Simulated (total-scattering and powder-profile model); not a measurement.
# Lines and peaks in the powder pattern of MnCoGe

MnCoGe, hexagonal, space group P6₃/mmc (No. 194), with a = 4.091 Å and c = 5.144 Å (computed by DFT). The scan is simulated, not measured: kinematic lines for Cu Kα₁ and Kα₂ radiation, an instrument's peak width, crystallites of 25 nm and a microstrain of 0.1 %, a background and counting noise; each point is the mean of 15 steps.

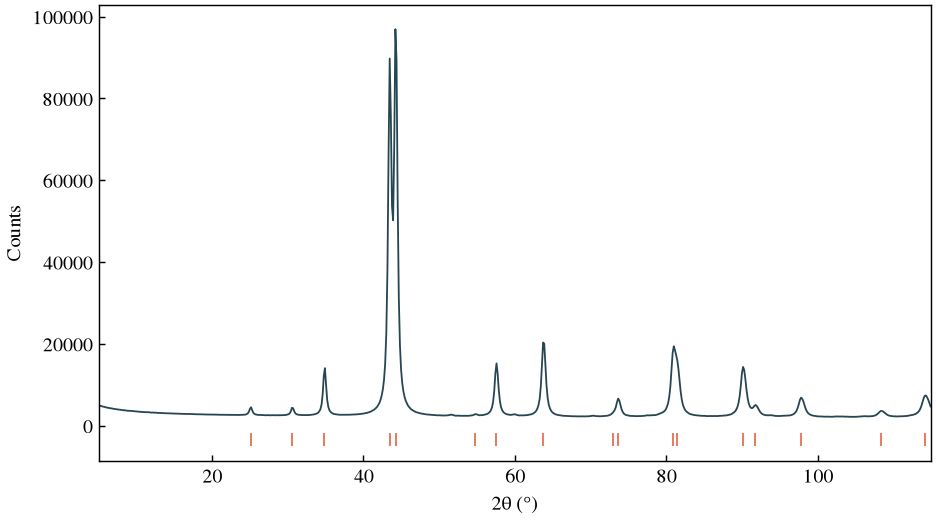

The ticks mark the lines that reach 0.4 % of the strongest. Of the 13 that reach 3 % of the strongest, 12 form maxima of their own and one merges with a neighbour. The highest peak, at 44.27°, is (110) with d = 2.046 Å. Kα₂ sets a second peak of half the height beside each line, 0.33° higher for (220) at 97.7°, where a line is 0.77° wide, so that the two merge.
